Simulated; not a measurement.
# B_N (0) in a 126-atom cell of Si3N4 (P6_3/m)

How does the lattice of Si3N4 (P6_3/m) respond to B_N at charge 0, and which states lie at the filling edge? The model is a cell of 126 host atoms with 1 N taken out and 1 B put in.

Main program and level: unnamed code; plane-wave PAW DFT, PBEsol; relaxation and single points of a defect supercell.

## (1) Starting point

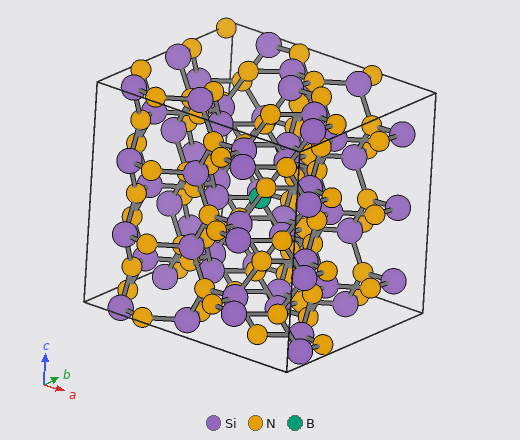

Start, viewed slightly off an axis; silicon purple, nitrogen orange, boron teal. Bonds to atoms that aren't drawn are left out. Some periodic images of atoms are drawn too.

The cell holds 126 atoms: 54 Si, 71 N and 1 B. Its edges and angles: a = 13.206 Å, b = 13.206 Å, c = 8.731 Å, α = 90.0°, β = 90.0°, γ = 120.0°. It derives from Si3N4 (space group P6_3/m). Nearest the centre at fractional (0.576, 0.453, 0.583): B83 at 0.00 Å, Si101 at 1.74 Å, Si59 at 1.74 Å, Si56 at 1.74 Å, N62 at 2.78 Å, N123 at 2.82 Å, N81 at 2.82 Å, N116 at 2.82 Å.

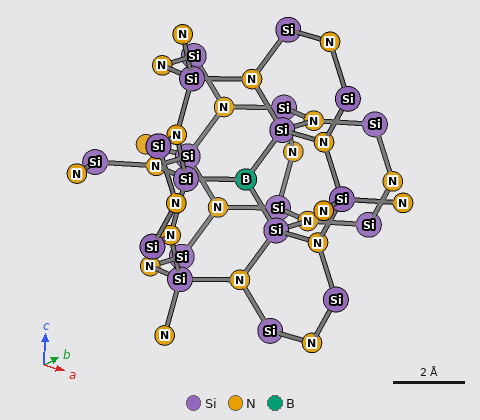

The atoms within 5 Å of the centre.

Known beforehand: the electronic dielectric constant, (4.29, 4.29, 4.37), and the static one, (8.29, 8.29, 8.25), from a response run on this crystal (DFPT, PBEsol) at that run's own cell.

The cell's shortest repeat is 8.7 Å.

## (2) Geometry, PBEsol

Each atom starts 0.05 Å or so off its site in a random direction: a symmetric start keeps its symmetry, and would miss off-centre moves and Jahn–Teller distortions. Forces are taken at one point at (¼, ¼, ¼).

Contents of q0.relax/input.yaml:

```yaml
crystal:
  lattice:
    - [11.43668588, 6.60297367, 0.0]
    - [-11.43668588, 6.60297367, 0.0]
    - [0.0, 0.0, 8.73076733]
  atoms:
    - { symbol: Si, position: [0.01950046, 0.80655545, 0.25] }
    - { symbol: Si, position: [0.3528338, 0.47322211, 0.25] }
    - { symbol: Si, position: [0.68616713, 0.13988878, 0.25] }
    - { symbol: Si, position: [0.21294502, 0.01950046, 0.08333333] }
    - { symbol: Si, position: [0.54627835, 0.68616713, 0.08333333] }
    - { symbol: Si, position: [0.87961168, 0.3528338, 0.08333333] }
    - { symbol: Si, position: [0.13988878, 0.45372165, 0.08333333] }
    - { symbol: Si, position: [0.47322211, 0.12038832, 0.08333333] }
    - { symbol: Si, position: [0.80655545, 0.78705498, 0.08333333] }
    - { symbol: Si, position: [0.19344455, 0.21294502, 0.25] }
    - { symbol: Si, position: [0.52677789, 0.87961168, 0.25] }
    - { symbol: Si, position: [0.86011122, 0.54627835, 0.25] }
    - { symbol: Si, position: [0.12038832, 0.6471662, 0.25] }
    - { symbol: Si, position: [0.45372165, 0.31383287, 0.25] }
    - { symbol: Si, position: [0.78705498, 0.98049954, 0.25] }
    - { symbol: Si, position: [0.31383287, 0.86011122, 0.08333333] }
    - { symbol: Si, position: [0.6471662, 0.52677789, 0.08333333] }
    - { symbol: Si, position: [0.98049954, 0.19344455, 0.08333333] }
    - { symbol: "N", position: [0.0, 0.66666667, 0.25] }
    - { symbol: "N", position: [0.33333333, 0.33333333, 0.25] }
    - { symbol: "N", position: [0.66666667, 0.0, 0.25] }
    - { symbol: "N", position: [0.0, 0.33333333, 0.08333333] }
    - { symbol: "N", position: [0.33333333, 0.0, 0.08333333] }
    - { symbol: "N", position: [0.66666667, 0.66666667, 0.08333333] }
    - { symbol: "N", position: [0.21345843, 0.45653274, 0.25] }
    - { symbol: "N", position: [0.54679176, 0.12319941, 0.25] }
    - { symbol: "N", position: [0.8801251, 0.78986608, 0.25] }
    - { symbol: "N", position: [0.09025902, 0.8801251, 0.08333333] }
    - { symbol: "N", position: [0.42359235, 0.54679176, 0.08333333] }
    - { symbol: "N", position: [0.75692569, 0.21345843, 0.08333333] }
    - { symbol: "N", position: [0.12319941, 0.57640765, 0.08333333] }
    - { symbol: "N", position: [0.45653274, 0.24307431, 0.08333333] }
    - { symbol: "N", position: [0.78986608, 0.90974098, 0.08333333] }
    - { symbol: "N", position: [0.21013392, 0.09025902, 0.25] }
    - { symbol: "N", position: [0.54346726, 0.75692569, 0.25] }
    - { symbol: "N", position: [0.87680059, 0.42359235, 0.25] }
    - { symbol: "N", position: [0.1198749, 0.21013392, 0.08333333] }
    - { symbol: "N", position: [0.45320824, 0.87680059, 0.08333333] }
    - { symbol: "N", position: [0.78654157, 0.54346726, 0.08333333] }
    - { symbol: "N", position: [0.24307431, 0.78654157, 0.25] }
    - { symbol: "N", position: [0.57640765, 0.45320824, 0.25] }
    - { symbol: "N", position: [0.90974098, 0.1198749, 0.25] }
    - { symbol: Si, position: [0.01950046, 0.80655545, 0.58333333] }
    - { symbol: Si, position: [0.3528338, 0.47322211, 0.58333333] }
    - { symbol: Si, position: [0.68616713, 0.13988878, 0.58333333] }
    - { symbol: Si, position: [0.21294502, 0.01950046, 0.41666667] }
    - { symbol: Si, position: [0.54627835, 0.68616713, 0.41666667] }
    - { symbol: Si, position: [0.87961168, 0.3528338, 0.41666667] }
    - { symbol: Si, position: [0.13988878, 0.45372165, 0.41666667] }
    - { symbol: Si, position: [0.47322211, 0.12038832, 0.41666667] }
    - { symbol: Si, position: [0.80655545, 0.78705498, 0.41666667] }
    - { symbol: Si, position: [0.19344455, 0.21294502, 0.58333333] }
    - { symbol: Si, position: [0.52677789, 0.87961168, 0.58333333] }
    - { symbol: Si, position: [0.86011122, 0.54627835, 0.58333333] }
    - { symbol: Si, position: [0.12038832, 0.6471662, 0.58333333] }
    - { symbol: Si, position: [0.45372165, 0.31383287, 0.58333333] }
    - { symbol: Si, position: [0.78705498, 0.98049954, 0.58333333] }
    - { symbol: Si, position: [0.31383287, 0.86011122, 0.41666667] }
    - { symbol: Si, position: [0.6471662, 0.52677789, 0.41666667] }
    - { symbol: Si, position: [0.98049954, 0.19344455, 0.41666667] }
    - { symbol: "N", position: [0.0, 0.66666667, 0.58333333] }
    - { symbol: "N", position: [0.33333333, 0.33333333, 0.58333333] }
    - { symbol: "N", position: [0.66666667, 0.0, 0.58333333] }
    - { symbol: "N", position: [0.0, 0.33333333, 0.41666667] }
    - { symbol: "N", position: [0.33333333, 0.0, 0.41666667] }
    - { symbol: "N", position: [0.66666667, 0.66666667, 0.41666667] }
    - { symbol: "N", position: [0.21345843, 0.45653274, 0.58333333] }
    - { symbol: "N", position: [0.54679176, 0.12319941, 0.58333333] }
    - { symbol: "N", position: [0.8801251, 0.78986608, 0.58333333] }
    - { symbol: "N", position: [0.09025902, 0.8801251, 0.41666667] }
    - { symbol: "N", position: [0.42359235, 0.54679176, 0.41666667] }
    - { symbol: "N", position: [0.75692569, 0.21345843, 0.41666667] }
    - { symbol: "N", position: [0.12319941, 0.57640765, 0.41666667] }
    - { symbol: "N", position: [0.45653274, 0.24307431, 0.41666667] }
    - { symbol: "N", position: [0.78986608, 0.90974098, 0.41666667] }
    - { symbol: "N", position: [0.21013392, 0.09025902, 0.58333333] }
    - { symbol: "N", position: [0.54346726, 0.75692569, 0.58333333] }
    - { symbol: "N", position: [0.87680059, 0.42359235, 0.58333333] }
    - { symbol: "N", position: [0.1198749, 0.21013392, 0.41666667] }
    - { symbol: "N", position: [0.45320824, 0.87680059, 0.41666667] }
    - { symbol: "N", position: [0.78654157, 0.54346726, 0.41666667] }
    - { symbol: "N", position: [0.24307431, 0.78654157, 0.58333333] }
    - { symbol: B, position: [0.57640765, 0.45320824, 0.58333333] }
    - { symbol: "N", position: [0.90974098, 0.1198749, 0.58333333] }
    - { symbol: Si, position: [0.01950046, 0.80655545, 0.91666667] }
    - { symbol: Si, position: [0.3528338, 0.47322211, 0.91666667] }
    - { symbol: Si, position: [0.68616713, 0.13988878, 0.91666667] }
    - { symbol: Si, position: [0.21294502, 0.01950046, 0.75] }
    - { symbol: Si, position: [0.54627835, 0.68616713, 0.75] }
    - { symbol: Si, position: [0.87961168, 0.3528338, 0.75] }
    - { symbol: Si, position: [0.13988878, 0.45372165, 0.75] }
    - { symbol: Si, position: [0.47322211, 0.12038832, 0.75] }
    - { symbol: Si, position: [0.80655545, 0.78705498, 0.75] }
    - { symbol: Si, position: [0.19344455, 0.21294502, 0.91666667] }
    - { symbol: Si, position: [0.52677789, 0.87961168, 0.91666667] }
    - { symbol: Si, position: [0.86011122, 0.54627835, 0.91666667] }
    - { symbol: Si, position: [0.12038832, 0.6471662, 0.91666667] }
    - { symbol: Si, position: [0.45372165, 0.31383287, 0.91666667] }
    - { symbol: Si, position: [0.78705498, 0.98049954, 0.91666667] }
    - { symbol: Si, position: [0.31383287, 0.86011122, 0.75] }
    - { symbol: Si, position: [0.6471662, 0.52677789, 0.75] }
    - { symbol: Si, position: [0.98049954, 0.19344455, 0.75] }
    - { symbol: "N", position: [0.0, 0.66666667, 0.91666667] }
    - { symbol: "N", position: [0.33333333, 0.33333333, 0.91666667] }
    - { symbol: "N", position: [0.66666667, 0.0, 0.91666667] }
    - { symbol: "N", position: [0.0, 0.33333333, 0.75] }
    - { symbol: "N", position: [0.33333333, 0.0, 0.75] }
    - { symbol: "N", position: [0.66666667, 0.66666667, 0.75] }
    - { symbol: "N", position: [0.21345843, 0.45653274, 0.91666667] }
    - { symbol: "N", position: [0.54679176, 0.12319941, 0.91666667] }
    - { symbol: "N", position: [0.8801251, 0.78986608, 0.91666667] }
    - { symbol: "N", position: [0.09025902, 0.8801251, 0.75] }
    - { symbol: "N", position: [0.42359235, 0.54679176, 0.75] }
    - { symbol: "N", position: [0.75692569, 0.21345843, 0.75] }
    - { symbol: "N", position: [0.12319941, 0.57640765, 0.75] }
    - { symbol: "N", position: [0.45653274, 0.24307431, 0.75] }
    - { symbol: "N", position: [0.78986608, 0.90974098, 0.75] }
    - { symbol: "N", position: [0.21013392, 0.09025902, 0.91666667] }
    - { symbol: "N", position: [0.54346726, 0.75692569, 0.91666667] }
    - { symbol: "N", position: [0.87680059, 0.42359235, 0.91666667] }
    - { symbol: "N", position: [0.1198749, 0.21013392, 0.75] }
    - { symbol: "N", position: [0.45320824, 0.87680059, 0.75] }
    - { symbol: "N", position: [0.78654157, 0.54346726, 0.75] }
    - { symbol: "N", position: [0.24307431, 0.78654157, 0.91666667] }
    - { symbol: "N", position: [0.57640765, 0.45320824, 0.91666667] }
    - { symbol: "N", position: [0.90974098, 0.1198749, 0.91666667] }
  host:
    repeats: [1, 1, 3]
    atoms:
      - { symbol: Si, position: [0.01950046, 0.80655545, 0.75] }
      - { symbol: Si, position: [0.3528338, 0.47322211, 0.75] }
      # ... 40 more atoms of the perfect host
basis:
  ecutwfc: 420
  xc_grid: 2
hamiltonian:
  xc: pbesol
  pseudopotentials: { kind: paw, paw: { folder: soft_1 }, xc_functional: pbe }
kpoints:
  mp_grid: { grid: [1, 1, 1], shift: [0.25, 0.25, 0.25] }
scf:
  occupations: { method: fixed }
  max_iter: 80
output:
  forces: true
  charged_corrections:
    epsilon: [4.29, 4.29, 4.37]
    static_epsilon: [8.29, 8.29, 8.25]
    defect_position: [0.576408, 0.453208, 0.583333]
relax:
  f_tol: 0.02
  max_steps: 80
  random_displacement: { amplitude: 0.05, seed: 8598 }
checkpoint:
  write: "../q0.relax.run"
  compress: false
  write_wavefunctions: true
  write_every: 100000
```

Run with:

```bash
$ dft run input.yaml --threads 4 --pin off --max-ram 15073MiB --backend cpu --events-out ev --progress --plain --runs-dir out
```

Numbers of over 12 decimals in the logs are rounded to 6 here.

Log:

```text
[... repeated set-up lines and file paths are left out, and long positions are rounded to six places ...]
Engine: dft, aarch64-unknown-linux-gnu
Pseudopotentials: kind: paw
Pseudopotential: Si, paw, valence charge 4, recommended cutoff 420 eV (normal), soft_1/Si.paw
Pseudopotential: N, paw, valence charge 5, recommended cutoff 420 eV (normal), soft_1/N.paw
Pseudopotential: B, paw, valence charge 3, recommended cutoff 420 eV (normal), soft_1/B.paw
Functional definition: PBEsol
  exchange = pbesol_x
  correlation = pbesol_c
Crystal: 126 atoms, lattice volume = 1318.628 Å³
Basis set: ecut = 420 eV, 25805 PW (Γ), exchange–correlation on 180×180×120 points (8 copies of the dense FFT grid, shifted against one another)
Bands: 413, of which v1, the nominal top of the filled ones, is band 287 counted from 1 (286 counted from 0)
Symmetry: 1 space group operations
k-points: 1
Non-local potential: Si, projectors of the file, l = 0: 2, l = 1: 2, l = 2: 1
Non-local potential: N, projectors of the file, l = 0: 2, l = 1: 2, l = 2: 1
Non-local potential: B, projectors of the file, l = 0: 2, l = 1: 2, l = 2: 1
PAW form: soft (Blöchl's): semilocal exchange-correlation on the pseudo side does not see the compensation charge
PAW frozen core: Si, regenerated for the run's functional, and the local potential with it (the file was generated under x = pbe(κ = 0.804, μ = 0.219515), c = pbe(β = 0.066725))
PAW frozen core: N, regenerated for the run's functional, and the local potential with it (the file was generated under x = pbe(κ = 0.804, μ = 0.219515), c = pbe(β = 0.066725))
PAW frozen core: B, regenerated for the run's functional, and the local potential with it (the file was generated under x = pbe(κ = 0.804, μ = 0.219515), c = pbe(β = 0.066725))
PAW one-centre angular grid: Si, 110 points (default); XC on 64 Gauss nodes
PAW one-centre angular grid: N, 110 points (default); XC on 64 Gauss nodes
PAW one-centre angular grid: B, 110 points (default); XC on 64 Gauss nodes
Initial density: superposition of atomic densities (chi_scale 0.1, normalization cell, long waves kept (reshape's long-wave potential 0.29 eV rms))
Initial wavefunctions: pseudopotential atomic-orbital guess
Functional: x = pbesol(κ = 0.804, μ = 0.123457), c = pbesol(β = 0.046)
SCF iter   1: F=—  HF=-60826.003654 eV  |F-HF|=—  |Δ(HF+E_count)|=         —  Δρ=1.47e-1  dr2=3.28e2  ethr=3.10e-3  ⟨swp⟩=7.0  Hψ=1640  notcnv=0  defer=124
preconditioner: auto → Resta (q_TF=auto, 2.375 Å⁻¹)  ε∞=3.6  [insulator: Δε(μ)=0.114 eV  Ē_g=15.296 eV  n_scr=282 (ndim 8)  ℏωp=24.5 eV  f_vac=0.009  ε∞_Penn≈3.6]
SCF iter   2: F=—  HF=-60732.168952 eV  |F-HF|=—  |Δ(HF+E_count)|=    9.38e1  Δρ=4.96e-2  dr2=2.12e1  ethr=3.10e-3  ⟨swp⟩=4.0  Hψ=936  notcnv=0  defer=122
SCF iter   3: F=—  HF=-60727.919532 eV  |F-HF|=—  |Δ(HF+E_count)|=    4.25e0  Δρ=2.46e-2  dr2=4.41e0  ethr=3.10e-3  ⟨swp⟩=3.0  Hψ=645  notcnv=0  defer=122
SCF iter   4: F=—  HF=-60727.319413 eV  |F-HF|=—  |Δ(HF+E_count)|=   6.00e-1  Δρ=6.63e-3  dr2=6.64e-1  ethr=7.67e-4  ⟨swp⟩=2.0  Hψ=510  notcnv=0  defer=123
SCF iter   5: F=—  HF=-60727.202372 eV  |F-HF|=—  |Δ(HF+E_count)|=   1.17e-1  Δρ=1.53e-3  dr2=3.55e-2  ethr=1.16e-4  ⟨swp⟩=3.0  Hψ=548  notcnv=0  defer=124
SCF iter   6: F=—  HF=-60727.224980 eV  |F-HF|=—  |Δ(HF+E_count)|=   2.26e-2  Δρ=7.00e-4  dr2=9.04e-3  ethr=6.18e-6  ⟨swp⟩=3.0  Hψ=582  notcnv=0  defer=124
SCF iter   7: F=—  HF=-60727.228422 eV  |F-HF|=—  |Δ(HF+E_count)|=   3.44e-3  Δρ=1.83e-4  dr2=6.70e-4  ethr=1.58e-6  ⟨swp⟩=2.0  Hψ=631  notcnv=0  defer=124
SCF iter   8: F=—  HF=-60727.229473 eV  |F-HF|=—  |Δ(HF+E_count)|=   1.05e-3  Δρ=1.45e-4  dr2=3.05e-4  ethr=1.17e-7  ⟨swp⟩=2.0  Hψ=579  notcnv=0  defer=124
SCF iter   9: F=—  HF=-60727.229544 eV  |F-HF|=—  |Δ(HF+E_count)|=   7.07e-5  Δρ=3.36e-5  dr2=1.60e-5  ethr=5.31e-8  ⟨swp⟩=2.0  Hψ=556  notcnv=0  defer=124
SCF iter  10: F=-60727.229558 eV  HF=-60727.229558 eV  |F-HF|=2.62e-7  |Δ(HF+E_count)|=   1.39e-5  Δρ=1.25e-5  dr2=2.03e-6  ethr=1.74e-9  ⟨swp⟩=4.0  Hψ=1215  notcnv=0
SCF 1 converged in 10 iterations: F = -60727.229558 eV  dr2 = 2.03e-6
  greatest PAW one-centre occupation: 0.797 electrons in one spin orbital (limit 2), on the N atom at site 107 (counted from 0), in its partial waves of l = 0
relax step   1: F+E_penalty+E_count = -60727.22955811 eV  Δ(F+E_penalty+E_count) = +0.000e0 eV  max|allowed force component| = 5.830e0 eV/Å  Δτ_max = 0.0000 Å  (10 SCF iters, dr2 threshold 1.00e-5 eV, accepted)
[... the SCF cycles and remarks between the steps are left out from here to the last step ...]
relax step   2: F+E_penalty+E_count = -60731.20916143 eV  Δ(F+E_penalty+E_count) = -3.980e0 eV  max|allowed force component| = 2.811e0 eV/Å  Δτ_max = 0.0903 Å  (6 SCF iters, dr2 threshold 1.00e-4 eV, accepted)
relax step   3: F+E_penalty+E_count = -60733.25698082 eV  Δ(F+E_penalty+E_count) = -2.048e0 eV  max|allowed force component| = 3.708e-1 eV/Å  Δτ_max = 0.1189 Å  (6 SCF iters, dr2 threshold 1.00e-4 eV, accepted)
relax step   4: F+E_penalty+E_count = -60733.27996637 eV  Δ(F+E_penalty+E_count) = -2.299e-2 eV  max|allowed force component| = 1.986e-1 eV/Å  Δτ_max = 0.0512 Å  (6 SCF iters, dr2 threshold 8.59e-6 eV, accepted)
relax step   5: F+E_penalty+E_count = -60733.29397747 eV  Δ(F+E_penalty+E_count) = -1.401e-2 eV  max|allowed force component| = 7.093e-2 eV/Å  Δτ_max = 0.0375 Å  (5 SCF iters, dr2 threshold 2.46e-6 eV, accepted)
relax step   6: F+E_penalty+E_count = -60733.29487909 eV  Δ(F+E_penalty+E_count) = -9.016e-4 eV  max|allowed force component| = 1.591e-2 eV/Å  Δτ_max = 0.0049 Å  (5 SCF iters, dr2 threshold 6.42e-7 eV, accepted)
iter 1 solved again at ethr=4.01e-11 eV; its pass at ethr=3.10e-3 eV (dr2=2.30e-7 eV) is discarded
SCF iter   1: F=—  HF=-60733.295215 eV  |F-HF|=—  |Δ(HF+E_count)|=         —  Δρ=3.77e-6  dr2=2.31e-7  ethr=4.01e-11  ⟨swp⟩=1.0  Hψ=922  notcnv=0  defer=122
SCF iter   2: F=—  HF=-60733.294879 eV  |F-HF|=—  |Δ(HF+E_count)|=   3.35e-4  Δρ=2.09e-6  dr2=8.54e-8  ethr=1.74e-11  ⟨swp⟩=3.0  Hψ=1391  notcnv=0
SCF iter   3: F=-60733.294879 eV  HF=-60733.294879 eV  |F-HF|=6.96e-9  |Δ(HF+E_count)|=   2.79e-8  Δρ=1.09e-6  dr2=2.34e-8  ethr=1.49e-11  ⟨swp⟩=2.0  Hψ=1087  notcnv=0
SCF 7 converged in 3 iterations: F = -60733.294879 eV  dr2 = 2.34e-8
relax step   7: F+E_penalty+E_count = -60733.29487915 eV  Δ(F+E_penalty+E_count) = -6.224e-8 eV  max|allowed force component| = 1.590e-2 eV/Å  Δτ_max = 0.0000 Å  (3 SCF iters, accepted)
NSCF: frozen V_eff on 1 k-points
the band table was solved once a step of the walk had ended and its energy, with any forces and stress, was formed, with the checks that follow a solve (2200 applications of the Hamiltonian). They found nothing against the state; [...]
SCF converged after 3 iterations
Free energy (F): -60733.294879 eV
Harris-Foulkes:  -60733.294879 eV  (|F-HF|=6.96e-9)
Internal energy: -60733.294879 eV  (E = F + TS)
E sigma→0 (E₀):  -60733.294879 eV
Fermi energy:    8.034484 eV
--- Per-component energies (eV) ---
  E_band       = 492.463882
  E_kinetic    = 11879.143950
  E_local      = -18213.961084  (includes V_loc(G=0)·N_el)
  E_nonlocal   = 3651.695327
  E_hartree    = 6427.989157
  E_xc         = -7350.909511
  E_vxc        = -8099.091546  (∫ρ·V_xc dr)
  E_paw        = -35747.934367  (= ΣΔE_a)
  E_vpaw       = -1581.360322  (= ΣTr[D̂ρ^β])
  E_aug_tail   = 0.063748  (compensation charges beyond the density's cutoff)
  E_ewald      = -21383.096105
  E_core_change = 3.714005  (= ΣΔE_core)
  E_smearing   = -0.000000  (= −TS)
  E_closure    = -0.000000  (closes the sum)
  Σ components = -60733.294879   (vs F -60733.294879, Δ=0.00e0)
--- Forces (eV/Å), atoms counted from 1 ---
  atom   1  Si    -0.00468294     0.00558899     0.00003860
  atom   2  Si     0.00487230    -0.00249558    -0.00370836
  [... 53 atoms left out ...]
  atom  56  Si    -0.00700877     0.00112577     0.00191093
  [... 2 atoms left out ...]
  atom  59  Si     0.00613785     0.00561748     0.00102868
  [... 2 atoms left out ...]
  atom  62  N     -0.00800470    -0.01589560     0.00006837
  [... 11 atoms left out ...]
  atom  74  N      0.00648258     0.00134754     0.00370020
  [... 6 atoms left out ...]
  atom  81  N     -0.00372430    -0.00392734     0.00258228
  [... 1 atom left out ...]
  atom  83  B      0.00447103    -0.00859731    -0.00146847
  [... 17 atoms left out ...]
  atom 101  Si     0.00726517     0.00230691    -0.00087718
  [... 6 atoms left out ...]
  atom 108  N     -0.00607846     0.00131944     0.00786273
  [... 7 atoms left out ...]
  atom 116  N      0.00470874     0.00321703    -0.00580504
  [... 6 atoms left out ...]
  atom 123  N     -0.00172899    -0.00220126    -0.00115868
  [... 3 atoms left out ...]
  max |Σ_I F_I| component: 4.06e-5 eV/Å
--- Band table (eV) ---
  k-point 0: bands = ["-9.8436", "-9.6955", "-9.6273", "-9.2100", [... 405 left out ...] "17.1397", "17.1605", "17.1852", "17.2019"]
--- Relaxed structure (7 steps of the walk, 7 accepted, 0 SCFs on fresh bases) ---
  F+E_penalty+E_count = -60733.29487915 eV   max|allowed force component| = 1.590e-2 eV/Å
  atoms:
    - { symbol: Si, position: [0.020596, 0.806769, 0.249028] }
    - { symbol: Si, position: [0.353939, 0.472025, 0.249391] }
    [... 53 atoms left out ...]
    - { symbol: Si, position: [0.437227, 0.301061, 0.582686] }
    [... 2 atoms left out ...]
    - { symbol: Si, position: [0.651260, 0.532355, 0.405279] }
    [... 2 atoms left out ...]
    - { symbol: N, position: [0.322176, 0.327657, 0.582695] }
    [... 11 atoms left out ...]
    - { symbol: N, position: [0.449851, 0.236134, 0.413869] }
    [... 6 atoms left out ...]
    - { symbol: N, position: [0.789575, 0.545649, 0.413782] }
    [... 1 atom left out ...]
    - { symbol: B, position: [0.568800, 0.453702, 0.582692] }
    [... 17 atoms left out ...]
    - { symbol: Si, position: [0.651266, 0.532363, 0.760085] }
    [... 6 atoms left out ...]
    - { symbol: N, position: [0.669368, 0.672022, 0.756144] }
    [... 7 atoms left out ...]
    - { symbol: N, position: [0.449775, 0.236083, 0.751503] }
    [... 6 atoms left out ...]
    - { symbol: N, position: [0.789586, 0.545691, 0.751578] }
    [... 3 atoms left out ...]
```

It took 3.6 min on 4 threads of Arm Neoverse V1, shared host; peak memory 3.1 GiB.

(Part 1 of 2 ends here.)

[Logs are printed without paths, hosts, clocks, repeated set-up lines and the standing remarks that a program may print on its own settings, such as how far it seeks lower states.]

[Hosts, paths, dates, database ids (printed as entryN), source tags and the programs' standing remarks are cut or masked in the printed files.]

[A defect's name tells the site on which it was built; relaxed atoms can leave that site.]

[For some hosts the program warned that the k-mesh of the response run may be too coarse for force constants and the static dielectric constant; such warnings are not shown here.]
